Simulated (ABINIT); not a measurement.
## Phonon calculation of CuF2 (part 1 of 2)

CuF2 (P4/mmm, 3 atoms in the cell), computed with Kohn-Sham DFT of a periodic cell, LDA, PseudoDojo NC SR LDA v0.4.1 standard, no spin polarisation (ABINIT 10.8.3).

The structure derives from a Materials Project entry.

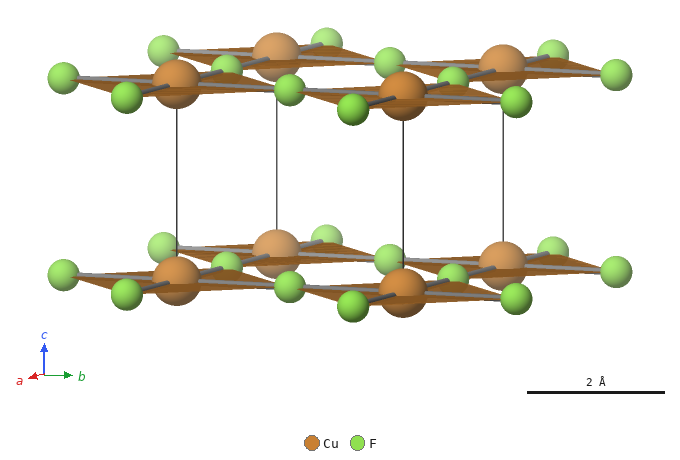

The structure (polyhedral view of the cell of the calculation, seen slightly off an axis; polyhedra are completed across the faces of the cell). An atom can appear more than once, as a periodic image.

### The input
```
ndtset 2

pp_dirpath "./"
pseudos "Cu.upf, F.upf"

acell 3*1.0
rprim
     6.8740859679     0.0000000000     0.0000000000
     0.0000000000     6.8740859679     0.0000000000
     0.0000000000     0.0000000000     5.5100663633
ntypat 2
znucl 29 9
natom 3
typat 1 2 2
chkprim 0
chksymtnons 0
tolsym 1.0e-6
xred
            0.0            0.0            0.0
            0.0            1/2            0.0
            1/2            0.0            0.0

ecut 46.0
ecutsm 0.5

ngkpt 6 6 6
nshiftk 1
shiftk 0.5 0.5 0.5

ixc 7

nband 25
occopt 3
tsmear 0.05 eV

nstep 80

prteig 0
prtebands 0
prtwf 0
prtden 0
prtpot 0

kptopt1 1
tolvrs1 1.0e-15
prtwf1 1
tolwfr1 1.0e-14
nbdbuf1 4
nline1 6

rfphon2 1
rfatpol2 1 3
rfdir2 1 1 1
getwfk2 1
kptopt2 2
nqpt2 1
qpt2 0.0 0.0 0.0
tolvrs2 1.0e-8
```

### File mrgddb.in
```
merged_DDB
CuF2
2
runo_DS1_DDB
runo_DS2_DDB
```

### File anaddb.abi
```
ddb_filepath "merged_DDB"
output_file "anaddb.abo"
outdata_prefix "ana"
asr 1
chneut 0
dipdip 0
dieflag 0
enunit 0
eivec 1
nph1l 1
qph1l 0.0 0.0 0.0 1.0
```

Machine: 4 threads of Intel Xeon @ 2.50GHz (Skylake/Cascade Lake), 128 GiB of memory available, shared host.

Launched with:
```bash
mpirun --bind-to none -np 4 abinit run.abi > log 2>&1
mrgddb < mrgddb.in > mrgddb.log 2>&1
anaddb anaddb.abi > anaddb.log 2>&1
```

### Output
```
.Version 10.8.3 of ABINIT
 DATASET    1 : space group P4/m m m (#123); Bravais tP (primitive tetrag.)
================================================================================
 Values of the parameters that define the memory need for DATASET  1.
     intxc =       0    ionmov =       0      iscf =       7    lmnmax =       6
     lnmax =       6     mgfft =      45  mpssoang =       3    mqgrid =    3001
     natom =       3  nloc_mem =       1    nspden =       1   nspinor =       1
    nsppol =       1      nsym =      16    n1xccc =    2501    ntypat =       2
    occopt =       3   xclevel =       1
       mpw =        3899          nfft =       72900          nkpt =          18
================================================================================
================================================================================

 DATASET    2 : space group P4/m m m (#123); Bravais tP (primitive tetrag.)
================================================================================
 Values of the parameters that define the memory need for DATASET  2 (RF).
     intxc =       0      iscf =       7    lmnmax =       6     lnmax =       6
     mgfft =      45  mpssoang =       3    mqgrid =    3001     natom =       3
  nloc_mem =       1    nspden =       1   nspinor =       1    nsppol =       1
      nsym =      16    n1xccc =    2501    ntypat =       2    occopt =       3
   xclevel =       1
      nfft =       72900          nkpt =         108
================================================================================
================================================================================

--------------------------------------------------------------------------------
------------- Echo of variables that govern the present computation ------------
--------------------------------------------------------------------------------
 -outvars: echo values of preprocessed input variables --------
            acell      1.0000000000E+00  1.0000000000E+00  1.0000000000E+00 Bohr
              amu      6.35460000E+01  1.89984032E+01
          chkprim           0
      chksymtnons           0
             ecut      4.60000000E+01 Hartree
           ecutsm      5.00000000E-01 Hartree
           getwfk1          0
           getwfk2          1
              ixc           7
           jdtset        1    2
                       outvar_i_n : Printing only first  50 k-points.
           kptopt1          1
           kptopt2          2
         kptrlatt        6    0    0      0    6    0      0    0    6
          kptrlen      3.30603982E+01
            natom           3
            nband1         25
            nband2         25
           nbdbuf1          4
           nbdbuf2          2
           ndtset           2
            ngfft          45      45      36
             nkpt1         18
             nkpt2        108
            nline1          6
            nline2          4
             nqpt1          0
             nqpt2          1
            nstep          80
             nsym          16
           ntypat           2
                       prtocc : prtvol=0, do not print more k-points.
           occopt           3
        optdriver1          0
        optdriver2          1
           prtden           0
        prtebands           0
           prteig           0
            prtwf1          1
            prtwf2          0
           rfphon1          0
           rfphon2          1
            rprim      6.8740859679E+00  0.0000000000E+00  0.0000000000E+00
                       0.0000000000E+00  6.8740859679E+00  0.0000000000E+00
                       0.0000000000E+00  0.0000000000E+00  5.5100663633E+00
           shiftk      5.00000000E-01  5.00000000E-01  5.00000000E-01
          spgroup         123
           tolsym      1.00000000E-06
           tolvrs1     1.00000000E-15
           tolvrs2     1.00000000E-08
           tolwfr1     1.00000000E-14
           tolwfr2     0.00000000E+00
           tsmear      1.83746611E-03 Hartree
            typat      1  2  2
                       outvars : Printing only first  50 k-points.
           xangst      0.0000000000E+00  0.0000000000E+00  0.0000000000E+00
                       0.0000000000E+00  1.8188048188E+00  0.0000000000E+00
                       1.8188048188E+00  0.0000000000E+00  0.0000000000E+00
            xcart      0.0000000000E+00  0.0000000000E+00  0.0000000000E+00
                       0.0000000000E+00  3.4370429839E+00  0.0000000000E+00
                       3.4370429839E+00  0.0000000000E+00  0.0000000000E+00
             xred      0.0000000000E+00  0.0000000000E+00  0.0000000000E+00
                       0.0000000000E+00  5.0000000000E-01  0.0000000000E+00
                       5.0000000000E-01  0.0000000000E+00  0.0000000000E+00
            znucl       29.00000    9.00000

================================================================================

 chkinp: Checking input parameters for consistency, jdtset=   1.

 chkinp: Checking input parameters for consistency, jdtset=   2.

================================================================================
== DATASET  1 ==================================================================

--- !DatasetInfo
iteration_state: {dtset: 1, }
dimensions: {natom: 3, nkpt: 18, mband: 25, nsppol: 1, nspinor: 1, nspden: 1, mpw: 3899, }
cutoff_energies: {ecut:  46.0, pawecutdg:  -1.0, }
electrons: {nelect:   3.30000000E+01, charge:   0.00000000E+00, occopt:   3.00000000E+00, tsmear:   1.83746611E-03, }
meta: {optdriver: 0, ionmov: 0, optcell: 0, iscf: 7, paral_kgb: 0, }
...

 Exchange-correlation functional for the present dataset will be:
  LDA: Perdew-Wang 92 LSD fit to Ceperley-Alder data - ixc=7
  J.P.Perdew and Y.Wang, PRB 45, 13244 (1992)

 Real(R)+Recip(G) space primitive vectors, cartesian coordinates (Bohr,Bohr^-1):
 R(1)=  6.8740860  0.0000000  0.0000000  G(1)=  0.1454739  0.0000000  0.0000000
 R(2)=  0.0000000  6.8740860  0.0000000  G(2)=  0.0000000  0.1454739  0.0000000
 R(3)=  0.0000000  0.0000000  5.5100664  G(3)=  0.0000000  0.0000000  0.1814860
 Unit cell volume ucvol=  2.6036748E+02 bohr^3
 Angles (23,13,12)=  9.00000000E+01  9.00000000E+01  9.00000000E+01 degrees

 getcut: wavevector=  0.0000  0.0000  0.0000  ngfft=  45  45  36
         ecut(hartree)=     46.000   => boxcut(ratio)=   2.09649

--- Pseudopotential description ------------------------------------------------
- pspini: atom type   1  psp file is ./Cu.upf
  29.00000  19.00000  180309                  znucl, zion, pspdat
12 -1012 2 -1 1456                            pspcod,pspxc,lmax,lloc,mmax
     nproj     2     2     2

- pspini: atom type   2  psp file is ./F.upf
   9.00000   7.00000  201202                  znucl, zion, pspdat
12 -1012 2 -1 824                             pspcod,pspxc,lmax,lloc,mmax
     nproj     2     2     1

   1.04444088E+03                                ecore*ucvol(ha*bohr**3)
--------------------------------------------------------------------------------

================================================================================

--- !BeginCycle
iteration_state: {dtset: 1, }
solver: {iscf: 7, nstep: 80, nline: 6, wfoptalg: 0, }
tolerances: {tolwfr: 1.00E-14, tolvrs: 1.00E-15, }
...

     iter   Etot(hartree)      deltaE(h)  residm     vres2
 ETOT  1  -238.25891260003    -2.383E+02 8.273E-02 1.471E+03
 ETOT  2  -237.73592930931     5.230E-01 1.988E-05 3.419E+03
 ETOT  3  -238.57223236654    -8.363E-01 2.138E-02 9.206E+01
 ETOT  4  -238.58842228707    -1.619E-02 3.790E-04 5.359E+00
 ETOT  5  -238.58899544676    -5.732E-04 1.583E-05 5.308E-01
 ETOT  6  -238.58901847256    -2.303E-05 6.967E-06 2.274E-01
 ETOT  7  -238.58906091486    -4.244E-05 2.513E-06 6.097E-03
 ETOT  8  -238.58906146072    -5.459E-07 5.043E-08 1.253E-04
 ETOT  9  -238.58906147824    -1.752E-08 2.203E-09 1.328E-05
 ETOT 10  -238.58906148027    -2.027E-09 1.359E-10 9.065E-08
 ETOT 11  -238.58906148030    -3.828E-11 4.915E-13 5.601E-10
 ETOT 12  -238.58906148028     2.495E-11 9.892E-15 7.051E-12
 ETOT 13  -238.58906148030    -1.702E-11 7.168E-15 2.676E-13
 ETOT 14  -238.58906148029     1.006E-11 7.174E-15 6.033E-15
 ETOT 15  -238.58906148029    -3.695E-13 7.170E-15 7.535E-16

 At SCF step   15  max residual=  7.17E-15 < tolwfr=  1.00E-14 AND vres2   =  7.54E-16 < tolvrs=  1.00E-15 =>converged.

 Cartesian components of stress tensor (hartree/bohr^3)
  sigma(1 1)= -8.13170859E-06  sigma(3 2)=  0.00000000E+00
  sigma(2 2)= -8.13170859E-06  sigma(3 1)=  0.00000000E+00
  sigma(3 3)=  9.96968052E-06  sigma(2 1)=  0.00000000E+00

--- !ResultsGS
iteration_state: {dtset: 1, }
comment   : Summary of ground state results
lattice_vectors:
- [  6.8740860,   0.0000000,   0.0000000, ]
- [  0.0000000,   6.8740860,   0.0000000, ]
- [  0.0000000,   0.0000000,   5.5100664, ]
lattice_lengths: [   6.87409,    6.87409,    5.51007, ]
lattice_angles: [ 90.000,  90.000,  90.000, ] # degrees, (23, 13, 12)
lattice_volume:   2.6036748E+02
convergence: {deltae: -3.695E-13, res2:  7.535E-16, residm:  7.170E-15, diffor: null, }
etotal    :  -2.38589061E+02
entropy   :   0.00000000E+00
fermie    :   3.67479048E-02
cartesian_stress_tensor: # hartree/bohr^3
- [ -8.13170859E-06,   0.00000000E+00,   0.00000000E+00, ]
- [  0.00000000E+00,  -8.13170859E-06,   0.00000000E+00, ]
- [  0.00000000E+00,   0.00000000E+00,   9.96968052E-06, ]
pressure_GPa:   6.1723E-02
xred      :
- [  0.0000E+00,   0.0000E+00,   0.0000E+00, Cu]
- [  0.0000E+00,   5.0000E-01,   0.0000E+00,  F]
- [  5.0000E-01,   0.0000E+00,   0.0000E+00,  F]
cartesian_forces: # hartree/bohr
- [ -0.00000000E+00,  -0.00000000E+00,  -0.00000000E+00, ]
- [ -0.00000000E+00,  -0.00000000E+00,  -0.00000000E+00, ]
- [ -0.00000000E+00,  -0.00000000E+00,  -0.00000000E+00, ]
force_length_stats: {min:   0.00000000E+00, max:   0.00000000E+00, mean:   0.00000000E+00, }
...

 Integrated electronic density in atomic spheres:
 ------------------------------------------------
 Atom  Sphere_radius  Integrated_density
    1        2.00000         17.30446771
    2        2.00000          7.11111854
    3        2.00000          7.11111854
================================================================================

 ----iterations are completed or convergence reached----

 Mean square residual over all n,k,spin=   25.275E-16; max=  71.699E-16
 reduced coordinates (array xred) for    3 atoms
       0.000000000000      0.000000000000      0.000000000000
       0.000000000000      0.500000000000      0.000000000000
       0.500000000000      0.000000000000      0.000000000000
 rms dE/dt=  0.0000E+00; max dE/dt=  0.0000E+00; dE/dt below (all hartree)
    1       0.000000000000      0.000000000000      0.000000000000
    2       0.000000000000      0.000000000000      0.000000000000
    3       0.000000000000      0.000000000000      0.000000000000

 cartesian coordinates (angstrom) at end:
    1      0.00000000000000     0.00000000000000     0.00000000000000
    2      0.00000000000000     1.81880481876649     0.00000000000000
    3      1.81880481876649     0.00000000000000     0.00000000000000

 cartesian forces (hartree/bohr) at end:
    1     -0.00000000000000    -0.00000000000000    -0.00000000000000
    2     -0.00000000000000    -0.00000000000000    -0.00000000000000
    3     -0.00000000000000    -0.00000000000000    -0.00000000000000
 frms,max,avg= 0.0000000E+00 0.0000000E+00   0.000E+00  0.000E+00  0.000E+00 h/b

 cartesian forces (eV/Angstrom) at end:
    1     -0.00000000000000    -0.00000000000000    -0.00000000000000
    2     -0.00000000000000    -0.00000000000000    -0.00000000000000
    3     -0.00000000000000    -0.00000000000000    -0.00000000000000
 frms,max,avg= 0.0000000E+00 0.0000000E+00   0.000E+00  0.000E+00  0.000E+00 e/A
 length scales=  1.000000000000  1.000000000000  1.000000000000 bohr
              =  0.529177210544  0.529177210544  0.529177210544 angstroms
 Fermi (or HOMO) energy (hartree) =   0.03675   Average Vxc (hartree)=  -0.38475
 Eigenvalues (hartree) for nkpt=  18  k points:
 kpt#   1, nband= 25, wtk=  0.03704, kpt=  0.0833  0.0833  0.0833 (reduced coord)
  -4.05621   -2.51489   -2.51489   -2.49225   -0.79936   -0.76835   -0.18365   -0.18104
  -0.09159   -0.08388   -0.06789   -0.06313   -0.04986   -0.03453   -0.02450   -0.02190
  -0.01484    0.16469    0.42308    0.54087    0.57142    0.63264    0.72160    0.74147
   0.75357
      occupation numbers for kpt#   1
   2.00000    2.00000    2.00000    2.00000    2.00000    2.00000    2.00000    2.00000
   2.00000    2.00000    2.00000    2.00000    2.00000    2.00000    2.00000    2.00000
   2.00000    0.00000    0.00000    0.00000    0.00000    0.00000    0.00000    0.00000
   0.00000
 prteigrs : prtvol=0 or 1, do not print more k-points.

--- !EnergyTerms
iteration_state     : {dtset: 1, }
comment             : Components of total free energy in Hartree
kinetic             :  1.19251342442553E+02
hartree             :  9.89076644053681E+01
xc                  : -3.37572926017294E+01
Ewald energy        : -1.18048534266954E+02
psp_core            :  4.01141054988483E+00
local_psp           : -2.69837274655798E+02
non_local_psp       : -3.91161697072783E+01
internal            : -2.38588853833953E+02
'-kT*entropy'       : -2.07646332805681E-04
total_energy        : -2.38589061480286E+02
total_energy_eV     : -6.49233910600617E+03
band_energy         : -2.80060435361361E+01
...
```

Time and hardware: the LDA phonon run behind this took 2.6 min of wall time on 4 MPI ranks of Intel Xeon Platinum 8259CL (Skylake/Cascade Lake). The machine was shared with other jobs.
